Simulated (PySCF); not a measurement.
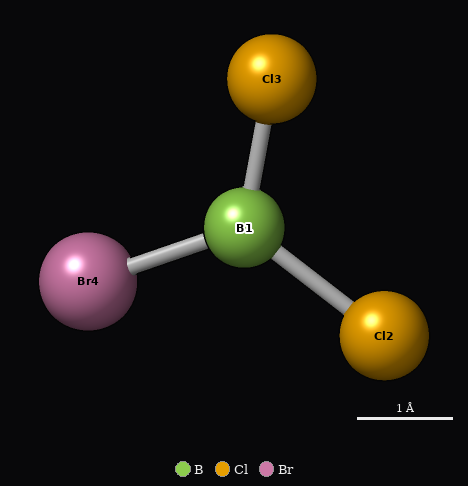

Figure 1. The structure as given in the input (ball-and-stick view, seen at a tilt; atoms are numbered from 1 in the order of the input). Bond lengths as drawn: B–Br 1.89 Å and B–Cl 1.61 to 1.86 Å.

# Geometry relaxation of BBrCl₂ (part 1 of 3)

- system: BBrCl₂, SMILES ClB(Cl)Br
- method: BPW91/pc-0, RKS (PySCF 2.14.0)

The atoms were displaced at random from an optimised geometry. Figures and captions count atoms from 1; the log counts them from 0 in places.

**The program's output**
```
PySCF version 2.14.0

[INPUT] num. atoms = 4
[INPUT] num. electrons = 74
[INPUT] charge = 0
[INPUT] spin (= nelec alpha-beta = 2S) = 0
[INPUT] symmetry False subgroup None
[INPUT] Mole.unit = angstrom
[INPUT] Symbol           X                Y                Z      unit          X                Y                Z       unit  Magmom
[INPUT]  1 B     -0.041157000000   0.047568000000   0.055513000000 AA   -0.077775458109   0.089890492293   0.104904366353 Bohr   0.0
[INPUT]  2 Cl     1.818417000000   0.027385000000  -0.038824000000 AA    3.436310110253   0.051750149921  -0.073366727060 Bohr   0.0
[INPUT]  3 Cl    -0.758871000000   1.487699000000  -0.076829000000 AA   -1.434058353875   2.811343665789  -0.145185768424 Bohr   0.0
[INPUT]  4 Br    -1.029344000000  -1.547087000000  -0.140341000000 AA   -1.945178247964  -2.923570720875  -0.265206054048 Bohr   0.0

nuclear repulsion = 352.766563546981
number of shells = 9
number of NR pGTOs = 115
number of NR cGTOs = 57
basis = pc-0
ecp = {}
Create scanner for <class 'pyscf.df.grad.rks.Gradients'>
Create scanner for <class 'pyscf.df.df_jk.DFRKS'>

#|     Arguments passed to driver run_optimizer():      |#
customengine              <pyscf.geomopt.geometric_solver.PySCFEngine object>
maxiter                   100
----------------------------------------------------------
Custom engine selected.
Bonds will be generated from interatomic distances less than 1.20 times sum of covalent radii
12 internal coordinates being used (instead of 12 Cartesians)
Internal coordinate system (atoms numbered from 1):
Distance 1-2
Distance 1-3
Distance 1-4
Angle 2-1-4
Angle 3-1-4
Out-of-Plane 1-2-3-4
Translation-X 1-4
Translation-Y 1-4
Translation-Z 1-4
Rotation-A 1-4
Rotation-B 1-4
Rotation-C 1-4
<class 'geometric.internal.Distance'> : 3
<class 'geometric.internal.Angle'> : 2
<class 'geometric.internal.OutOfPlane'> : 1
<class 'geometric.internal.TranslationX'> : 1
<class 'geometric.internal.TranslationY'> : 1
<class 'geometric.internal.TranslationZ'> : 1
<class 'geometric.internal.RotationA'> : 1
<class 'geometric.internal.RotationB'> : 1
<class 'geometric.internal.RotationC'> : 1
> ===== Optimization Info: ====
> Job type: Energy minimization
> Maximum number of optimization cycles: 100
> Initial / maximum trust radius (Angstrom): 0.100 / 0.300
> Convergence Criteria:
> Will converge when all 5 criteria are reached:
>  |Delta-E| < 1.00e-06
>  RMS-Grad  < 3.00e-04
>  Max-Grad  < 4.50e-04
>  RMS-Disp  < 1.20e-03
>  Max-Disp  < 1.80e-03
> === End Optimization Info ===

Geometry optimization cycle 1
Cartesian coordinates (Angstrom)
 Atom        New coordinates             dX        dY        dZ
   B  -0.041157   0.047568   0.055513    0.000000  0.000000  0.000000
  Cl   1.818417   0.027385  -0.038824    0.000000  0.000000  0.000000
  Cl  -0.758871   1.487699  -0.076829    0.000000  0.000000  0.000000
  Br  -1.029344  -1.547087  -0.140341    0.000000  0.000000  0.000000

WARN: Mole.unit (angstrom) is changed to Bohr

New geometry
   1 B     -0.041157000000   0.047568000000   0.055513000000 AA   -0.077775458109   0.089890492293   0.104904366353 Bohr
   2 Cl     1.818417000000   0.027385000000  -0.038824000000 AA    3.436310110253   0.051750149921  -0.073366727060 Bohr
   3 Cl    -0.758871000000   1.487699000000  -0.076829000000 AA   -1.434058353875   2.811343665789  -0.145185768424 Bohr
   4 Br    -1.029344000000  -1.547087000000  -0.140341000000 AA   -1.945178247964  -2.923570720875  -0.265206054048 Bohr

******** <class 'pyscf.scf.hf.DFRKS_Scanner'> ********
method = DFRKS_Scanner
initial guess = minao
damping factor = 0
level_shift factor = 0
DIIS = <class 'pyscf.scf.diis.CDIIS'>
diis_start_cycle = 1
diis_space = 8
diis_damp = 0
SCF conv_tol = 1e-09
SCF conv_tol_grad = None
SCF max_cycles = 50
direct_scf = False
XC library pyscf.dft.libxc version 7.0.0
    S. Lehtola, C. Steigemann, M. J.T. Oliveira, and M. A.L. Marques.,  SoftwareX 7, 1–5 (2018)
XC functionals = b88,pw91
    A. D. Becke.,  Phys. Rev. A 38, 3098 (1988)
    J. P. Perdew. In P. Ziesche and H. Eschrig, editors, Proceedings of the 75. WE-Heraeus-Seminar and 21st Annual International Symposium on Electronic Structure of Solids, 11. Berlin, 1991. Akademie Verlag.
    J. P. Perdew, J. A. Chevary, S. H. Vosko, K. A. Jackson, M. R. Pederson, D. J. Singh, and C. Fiolhais.,  Phys. Rev. B 46, 6671 (1992)
    J. P. Perdew, J. A. Chevary, S. H. Vosko, K. A. Jackson, M. R. Pederson, D. J. Singh, and C. Fiolhais.,  Phys. Rev. B 48, 4978 (1993)
radial grids:
    Treutler-Ahlrichs [JCP 102, 346 (1995); DOI:10.1063/1.469408] (M4) radial grids

becke partition: Becke, JCP 88, 2547 (1988); DOI:10.1063/1.454033
pruning grids: <function nwchem_prune>
grids dens level: 3
symmetrized grids: False
atomic radii adjust function: <function treutler_atomic_radii_adjust>
small_rho_cutoff = 0
Set gradient conv threshold to 3.16228e-05
Initial guess from minao.
tot grids = 72232
init E= -3511.75875645828
  HOMO = -0.308376466268058  LUMO = -0.0976040049124904  gap/eV = 5.73541
cycle= 1 E= -3517.27956118906  delta_E= -5.52  |g|= 1.34  |ddm|= 2.1e+03
  HOMO = -0.238237853771408  LUMO = -0.132924938770821  gap/eV = 2.86571
cycle= 2 E= -3517.14327444926  delta_E= 0.136  |g|= 0.78  |ddm|= 1.71
  HOMO = -0.242745371503678  LUMO = -0.00659446459945778  gap/eV = 6.42599
cycle= 3 E= -3517.19929878856  delta_E= -0.056  |g|= 0.588  |ddm|= 1.75
  HOMO = -0.243344259730324  LUMO = -0.0828871524869224  gap/eV = 4.36626
cycle= 4 E= -3517.33213367282  delta_E= -0.133  |g|= 0.0507  |ddm|= 0.917
  HOMO = -0.25297100950998  LUMO = -0.082723671231434  gap/eV = 4.63267
cycle= 5 E= -3517.33257378608  delta_E= -0.00044  |g|= 0.0382  |ddm|=  0.2
  HOMO = -0.250298731036832  LUMO = -0.0841673864904193  gap/eV = 4.52066
cycle= 6 E= -3517.33322850291  delta_E= -0.000655  |g|= 0.00501  |ddm|= 0.0893
  HOMO = -0.24972893556709  LUMO = -0.0833011346964809  gap/eV = 4.52873
cycle= 7 E= -3517.33323691986  delta_E= -8.42e-06  |g|= 0.00104  |ddm|= 0.00753
  HOMO = -0.249777818451749  LUMO = -0.0832795907894395  gap/eV = 4.53065
cycle= 8 E= -3517.33323731079  delta_E= -3.91e-07  |g|= 0.000362  |ddm|= 0.00202
  HOMO = -0.24981447596586  LUMO = -0.0832836981830249  gap/eV = 4.53153
cycle= 9 E= -3517.33323735993  delta_E= -4.91e-08  |g|= 3.18e-05  |ddm|= 0.00067
  HOMO = -0.24981180211449  LUMO = -0.0832799956920224  gap/eV = 4.53156
cycle= 10 E= -3517.3332373603  delta_E= -3.73e-10  |g|= 2.44e-06  |ddm|= 5.29e-05
  HOMO = -0.249811815754467  LUMO = -0.0832793780428879  gap/eV = 4.53158
Extra cycle  E= -3517.3332373603  delta_E= 1.36e-12  |g|= 4.2e-06  |ddm|= 9.94e-06
converged SCF energy = -3517.3332373603

******** <class 'pyscf.grad.rhf.Gradients_Scanner'> for <class 'pyscf.scf.hf.DFRKS_Scanner'> ********
unit = Eh/Bohr
grid_response = False
--------------- DFRKS_Scanner gradients ---------------
         x                y                z
0 B    -0.0570002108     0.1053497628     0.0105285198
1 Cl    -0.0011561303     0.0034688424    -0.0065329141
2 Cl     0.0571189118    -0.1231374654     0.0022454990
3 Br     0.0010057462     0.0142139059    -0.0061269461
----------------------------------------------
cycle 1: E = -3517.33323736  dE = -3517.33  norm(grad) = 0.182169
Step    0 : Gradient = 9.108e-02/1.358e-01 (rms/max) Energy = -3517.3332373603
Hessian Eigenvalues: 4.50000e-02 5.00000e-02 5.00000e-02 ... 2.50000e-01 2.50000e-01 4.85133e-01

Geometry optimization cycle 2
Cartesian coordinates (Angstrom)
 Atom        New coordinates             dX        dY        dZ
   B  -0.025840   0.051094  -0.072641    0.015317  0.003526 -0.128154
  Cl   1.833820  -0.030247   0.001200    0.015403 -0.057632  0.040024
  Cl  -0.819378   1.580781  -0.030536   -0.060507  0.093082  0.046293
  Br  -0.999250  -1.585047  -0.099609    0.030094 -0.037960  0.040732
New geometry
   1 B     -0.025839917188   0.051094245258  -0.072640850121 AA   -0.048830366567   0.096554130079  -0.137271312185 Bohr
   2 Cl     1.833819876829  -0.030246712365   0.001199616365 AA    3.465417328991  -0.057158002538   0.002266946384 Bohr
   3 Cl    -0.819377765227   1.580781058683  -0.030536262685 AA   -1.548399568838   2.987243263811  -0.057705173343 Bohr
   4 Br    -0.999250408155  -1.585047323463  -0.099608896264 AA   -1.888309601274  -2.995305335819  -0.188233533508 Bohr

******** <class 'pyscf.scf.hf.DFRKS_Scanner'> ********
method = DFRKS_Scanner
initial guess = minao
damping factor = 0
level_shift factor = 0
DIIS = <class 'pyscf.scf.diis.CDIIS'>
diis_start_cycle = 1
diis_space = 8
diis_damp = 0
SCF conv_tol = 1e-09
SCF conv_tol_grad = None
SCF max_cycles = 50
direct_scf = False
XC library pyscf.dft.libxc version 7.0.0
    S. Lehtola, C. Steigemann, M. J.T. Oliveira, and M. A.L. Marques.,  SoftwareX 7, 1–5 (2018)
XC functionals = b88,pw91
    A. D. Becke.,  Phys. Rev. A 38, 3098 (1988)
    J. P. Perdew. In P. Ziesche and H. Eschrig, editors, Proceedings of the 75. WE-Heraeus-Seminar and 21st Annual International Symposium on Electronic Structure of Solids, 11. Berlin, 1991. Akademie Verlag.
    J. P. Perdew, J. A. Chevary, S. H. Vosko, K. A. Jackson, M. R. Pederson, D. J. Singh, and C. Fiolhais.,  Phys. Rev. B 46, 6671 (1992)
    J. P. Perdew, J. A. Chevary, S. H. Vosko, K. A. Jackson, M. R. Pederson, D. J. Singh, and C. Fiolhais.,  Phys. Rev. B 48, 4978 (1993)
radial grids:
    Treutler-Ahlrichs [JCP 102, 346 (1995); DOI:10.1063/1.469408] (M4) radial grids

becke partition: Becke, JCP 88, 2547 (1988); DOI:10.1063/1.454033
pruning grids: <function nwchem_prune>
grids dens level: 3
symmetrized grids: False
atomic radii adjust function: <function treutler_atomic_radii_adjust>
small_rho_cutoff = 0
Set gradient conv threshold to 3.16228e-05
tot grids = 72232
init E= -3517.31391130782
  HOMO = -0.266851584442158  LUMO = -0.107028588326448  gap/eV = 4.34901
cycle= 1 E= -3517.35255980755  delta_E= -0.0386  |g|= 0.0697  |ddm|= 0.482
  HOMO = -0.255298021498175  LUMO = -0.0819075475692722  gap/eV = 4.71820
cycle= 2 E= -3517.34996119615  delta_E= 0.0026  |g|= 0.112  |ddm|= 0.321
  HOMO = -0.252066339364031  LUMO = -0.0876146074456765  gap/eV = 4.47496
cycle= 3 E= -3517.35453914388  delta_E= -0.00458  |g|= 0.00541  |ddm|= 0.187
  HOMO = -0.252794404440516  LUMO = -0.0872210785436415  gap/eV = 4.50548
cycle= 4 E= -3517.35453980784  delta_E= -6.64e-07  |g|= 0.00517  |ddm|= 0.0155
  HOMO = -0.252668703575242  LUMO = -0.0877253975756556  gap/eV = 4.48834
cycle= 5 E= -3517.35454961606  delta_E= -9.81e-06  |g|= 0.000441  |ddm|= 0.00836
  HOMO = -0.252609817421049  LUMO = -0.0876474969623301  gap/eV = 4.48885
cycle= 6 E= -3517.35454968379  delta_E= -6.77e-08  |g|= 2.32e-05  |ddm|= 0.00076
  HOMO = -0.252613906366018  LUMO = -0.0876514272578535  gap/eV = 4.48886
cycle= 7 E= -3517.35454968396  delta_E= -1.7e-10  |g|= 6.85e-06  |ddm|= 4.66e-05
  HOMO = -0.252615013061598  LUMO = -0.0876508780984365  gap/eV = 4.48890
Extra cycle  E= -3517.35454968393  delta_E= 2.64e-11  |g|= 1.01e-05  |ddm|= 3.58e-05
converged SCF energy = -3517.35454968393

******** <class 'pyscf.grad.rhf.Gradients_Scanner'> for <class 'pyscf.scf.hf.DFRKS_Scanner'> ********
unit = Eh/Bohr
grid_response = False
--------------- DFRKS_Scanner gradients ---------------
         x                y                z
0 B    -0.0227468005     0.0496698483    -0.0028452360
1 Cl     0.0045162673    -0.0044058784     0.0013495683
2 Cl     0.0182721010    -0.0462972403     0.0000443237
3 Br    -0.0001228842     0.0011254378     0.0014262115
----------------------------------------------
cycle 2: E = -3517.35454968  dE = -0.0213123  norm(grad) = 0.0742621
Step    1 : Displace = 1.004e-01/1.288e-01 (rms/max) Trust = 1.000e-01 (=) Grad = 3.713e-02/5.470e-02 (rms/max) E (change) = -3517.3545496839 (-2.131e-02) Quality = 0.842
Hessian Eigenvalues: 4.99995e-02 4.99999e-02 5.00000e-02 ... 2.27976e-01 2.55834e-01 4.14175e-01

Geometry optimization cycle 3
Cartesian coordinates (Angstrom)
 Atom        New coordinates             dX        dY        dZ
   B  -0.053981  -0.031170   0.081447   -0.028141 -0.082264  0.154087
  Cl   1.789237   0.038614  -0.048095   -0.044583  0.068861 -0.049294
  Cl  -0.736541   1.680055  -0.085579    0.082837  0.099274 -0.055043
  Br  -1.006051  -1.675068  -0.147988   -0.006801 -0.090021 -0.048379
New geometry
   1 B     -0.053980932614  -0.031169748929   0.081446542394 AA   -0.102009178589  -0.058902288848   0.153911658917 Bohr
   2 Cl     1.789237326539   0.038614285518  -0.048094743032 AA    3.381168519008   0.072970424124  -0.090885892362 Bohr
   3 Cl    -0.736541008768   1.680054948256  -0.085578952919 AA   -1.391860786082   3.174843726425  -0.161720783045 Bohr
   4 Br    -1.006051050934  -1.675067929444  -0.147987739251 AA   -1.901160953596  -3.165419626691  -0.279656296978 Bohr

******** <class 'pyscf.scf.hf.DFRKS_Scanner'> ********
method = DFRKS_Scanner
initial guess = minao
damping factor = 0
level_shift factor = 0
DIIS = <class 'pyscf.scf.diis.CDIIS'>
diis_start_cycle = 1
diis_space = 8
diis_damp = 0
SCF conv_tol = 1e-09
SCF conv_tol_grad = None
SCF max_cycles = 50
direct_scf = False
XC library pyscf.dft.libxc version 7.0.0
    S. Lehtola, C. Steigemann, M. J.T. Oliveira, and M. A.L. Marques.,  SoftwareX 7, 1–5 (2018)
XC functionals = b88,pw91
    A. D. Becke.,  Phys. Rev. A 38, 3098 (1988)
    J. P. Perdew. In P. Ziesche and H. Eschrig, editors, Proceedings of the 75. WE-Heraeus-Seminar and 21st Annual International Symposium on Electronic Structure of Solids, 11. Berlin, 1991. Akademie Verlag.
    J. P. Perdew, J. A. Chevary, S. H. Vosko, K. A. Jackson, M. R. Pederson, D. J. Singh, and C. Fiolhais.,  Phys. Rev. B 46, 6671 (1992)
    J. P. Perdew, J. A. Chevary, S. H. Vosko, K. A. Jackson, M. R. Pederson, D. J. Singh, and C. Fiolhais.,  Phys. Rev. B 48, 4978 (1993)
radial grids:
    Treutler-Ahlrichs [JCP 102, 346 (1995); DOI:10.1063/1.469408] (M4) radial grids

becke partition: Becke, JCP 88, 2547 (1988); DOI:10.1063/1.454033
pruning grids: <function nwchem_prune>
grids dens level: 3
symmetrized grids: False
atomic radii adjust function: <function treutler_atomic_radii_adjust>
small_rho_cutoff = 0
Set gradient conv threshold to 3.16228e-05
tot grids = 72232
init E= -3517.30001477271
  HOMO = -0.277613737532717  LUMO = -0.132840161333492  gap/eV = 3.93949
cycle= 1 E= -3517.34797027114  delta_E= -0.048  |g|= 0.124  |ddm|= 0.632
  HOMO = -0.246872651408612  LUMO = -0.0925048750930625  gap/eV = 4.20056
cycle= 2 E= -3517.33787160672  delta_E= 0.0101  |g|= 0.198  |ddm|= 0.645
  HOMO = -0.260577181096823  LUMO = -0.10449867831462  gap/eV = 4.24711
cycle= 3 E= -3517.35468164711  delta_E= -0.0168  |g|= 0.00775  |ddm|= 0.398
  HOMO = -0.261117815926449  LUMO = -0.104834374942551  gap/eV = 4.25269
cycle= 4 E= -3517.3546873857  delta_E= -5.74e-06  |g|= 0.00621  |ddm|= 0.0215
  HOMO = -0.261184096811787  LUMO = -0.104858692868727  gap/eV = 4.25383
cycle= 5 E= -3517.35470148824  delta_E= -1.41e-05  |g|= 0.000692  |ddm|= 0.0121
  HOMO = -0.261082749256317  LUMO = -0.104807465660123  gap/eV = 4.25247
cycle= 6 E= -3517.35470173473  delta_E= -2.46e-07  |g|= 9.99e-05  |ddm|= 0.00204
  HOMO = -0.261097547463093  LUMO = -0.104811229102356  gap/eV = 4.25277
cycle= 7 E= -3517.35470174024  delta_E= -5.52e-09  |g|= 2.77e-05  |ddm|= 0.000283
  HOMO = -0.261097616475103  LUMO = -0.104813942293425  gap/eV = 4.25270
cycle= 8 E= -3517.35470174049  delta_E= -2.51e-10  |g|= 6.28e-06  |ddm|= 4.41e-05
  HOMO = -0.261097269444211  LUMO = -0.104811770313117  gap/eV = 4.25275
Extra cycle  E= -3517.35470174047  delta_E= 2.91e-11  |g|= 1.21e-05  |ddm|= 2.5e-05
converged SCF energy = -3517.35470174047

******** <class 'pyscf.grad.rhf.Gradients_Scanner'> for <class 'pyscf.scf.hf.DFRKS_Scanner'> ********
unit = Eh/Bohr
grid_response = False
--------------- DFRKS_Scanner gradients ---------------
         x                y                z
0 B    -0.0042231865     0.0003920438     0.0224403712
1 Cl    -0.0038163908     0.0063255699    -0.0072308264
2 Cl     0.0097370697     0.0039575878    -0.0069933811
3 Br    -0.0016070769    -0.0107369271    -0.0082009955
----------------------------------------------
cycle 3: E = -3517.35470174  dE = -0.000152057  norm(grad) = 0.0311917
Step    2 : Displace = 1.329e-01/1.764e-01 (rms/max) Trust = 1.414e-01 (+) Grad = 1.560e-02/2.284e-02 (rms/max) E (change) = -3517.3547017405 (-1.521e-04) Quality = 0.018
Hessian Eigenvalues: 4.99933e-02 5.00000e-02 5.00000e-02 ... 2.36406e-01 2.73305e-01 5.40909e-01

Geometry optimization cycle 4
Cartesian coordinates (Angstrom)
 Atom        New coordinates             dX        dY        dZ
   B  -0.029990  -0.004847   0.012871    0.023991  0.026323 -0.068576
  Cl   1.818797  -0.010747  -0.025351    0.029559 -0.049361  0.022743
  Cl  -0.803169   1.671263  -0.061461   -0.066628 -0.008792  0.024118
  Br  -0.993171  -1.643262  -0.126197    0.012880  0.031806  0.021790
New geometry
   1 B     -0.029989554622  -0.004846693989   0.012870619211 AA   -0.056672044834  -0.009158924249   0.024321945363 Bohr
   2 Cl     1.818796558102  -0.010746975688  -0.025351257450 AA    3.437027371115  -0.020308840717  -0.047906933493 Bohr
   3 Cl    -0.803169297146   1.671263206041  -0.061460931300 AA   -1.517770003266   3.158229741480  -0.116144327517 Bohr
   4 Br    -0.993171238023  -1.643261606430  -0.126197290633 AA   -1.876821634658  -3.105314387165  -0.238478316958 Bohr
```

Time and hardware: the PySCF run behind this (4 atoms in its input) took 47 s on one thread of Arm Neoverse V1. The host was shared with other jobs, which can slow a run.
